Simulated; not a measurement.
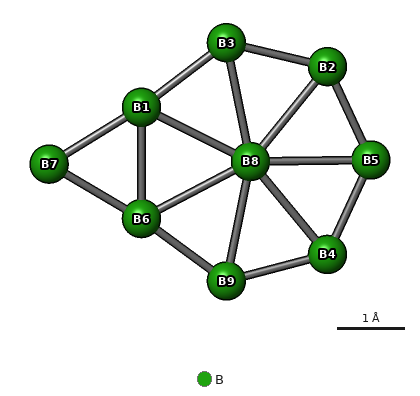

Figure 1. The structure as given in the input (ball-and-stick view, seen on its broad side; atoms are numbered from 1 in the order of the input). Bond lengths as drawn: B–B 1.56 to 1.84 Å.

## Single-point calculation, with input and output: B9

- system: B9, multiplicity 4
- method: UKS LC-wPBE with omega 0.15 1/bohr/def2-SVP

The geometry comes from this level: PBE-D4/def2-SVP.

**The input**
```yaml
crystal:
  periodic: [false, false, false]
  atoms:
    - {symbol: B, position_ang: [1.342381, 0.781550, 0.131815]}
    - {symbol: B, position_ang: [-1.396761, 1.470893, -0.264040]}
    - {symbol: B, position_ang: [0.125064, 1.787304, -0.082697]}
    - {symbol: B, position_ang: [-1.532248, -1.348870, -0.125418]}
    - {symbol: B, position_ang: [-2.110000, 0.087664, -0.282550]}
    - {symbol: B, position_ang: [1.261758, -0.890137, 0.216846]}
    - {symbol: B, position_ang: [2.676518, -0.111360, 0.353972]}
    - {symbol: B, position_ang: [-0.319501, 0.013625, -0.041768]}
    - {symbol: B, position_ang: [-0.047211, -1.790669, 0.093829]}
basis:
  gaussian: {orbitals: def2-SVP, initial_orbitals: start.molden}
magnetization: {spin_polarized: true, initial_magnetization: 3}
hamiltonian: {xc: {name: LC-wPBE, parameters: {omega: 0.15/bohr}}}
scf: {omitted_lower_state_checks: [starts]}
output: {orbitals: {seedname: orbitals}}
```

Command:
```bash
dft run in.yaml --threads 4 --pin off --events-out ev --progress --plain --max-ram 4787MiB
```

**Output**
```
Functional definition: LC-wPBE
  name "LC-wPBE"
  cite "Vydrov & Scuseria, J. Chem. Phys. 125, 234109 (2006) doi:10.1063/1.2409292"
  cite "Heyd & Scuseria, J. Chem. Phys. 120, 7274 (2004) doi:10.1063/1.1668634"
  cite "Ernzerhof & Perdew, J. Chem. Phys. 109, 3313 (1998) doi:10.1063/1.476928"
  cite "Perdew, Burke & Ernzerhof, Phys. Rev. Lett. 77, 3865 (1996) doi:10.1103/PhysRevLett.77.3865"
  parent pbe
  parameter omega = 0.4/bohr
  exchange = pbe_x_sr(omega) + exact_x_lr(omega)
  correlation = pbe_c
  with omega = 0.15/bohr from the input
these checks for a lower state are left out or cut short: starts
1386 factors; their error is unknown
184 factors; integrals over basis functions are off by at most 4.0e-7 eV
mean field evaluation 1: about -6065.4069 eV, gradient 3.9e0 eV
mean field evaluation 2: about -6065.5195 eV, gradient 1.0e-1 eV
mean field evaluation 4: about -6065.4633 eV, gradient 1.0e-3 eV
mean field -6065.46325886 eV, -222.9016634445 hartree, gradient 1.8e-5 eV, S^2 3.791186; 0 other end points of the search recorded, 0 dependent functions left out
reference -6065.46325891 eV, -222.9016634464 hartree; 24, 21 occupied and 102, 105 virtual orbitals, 1386 factors
Total energy: -6065.46325891 eV, -222.9016634464 hartree
Checks for a lower state left out: starts
```

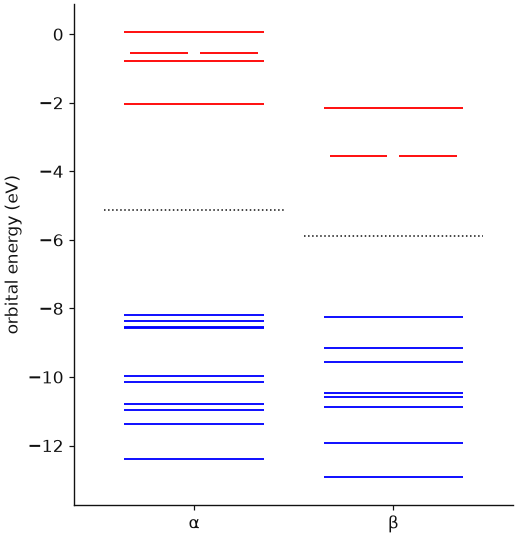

Figure 2. Orbital energies near the frontier for α and β spins; the dotted line parts filled from empty levels, and levels within 0.02 eV of each other stand side by side. α: highest filled −8.20 eV, lowest empty −2.04 eV, 6.16 eV apart; β: highest filled −8.24 eV, lowest empty −3.56 eV, 4.68 eV apart.

**Summary**

```tsv
quantity	value
outcome	converged
total energy	−6065.4633 eV
⟨S²⟩	3.791
SCF solution under orbital rotations	stable
HOMO (either spin)	−8.20 eV
LUMO (either spin)	−3.56 eV
hardware	4 threads of Arm Neoverse V2, 23 GiB of memory available, shared host
wall time	4.1 s (CPU time 15 s)
peak memory	0.5 GiB
```
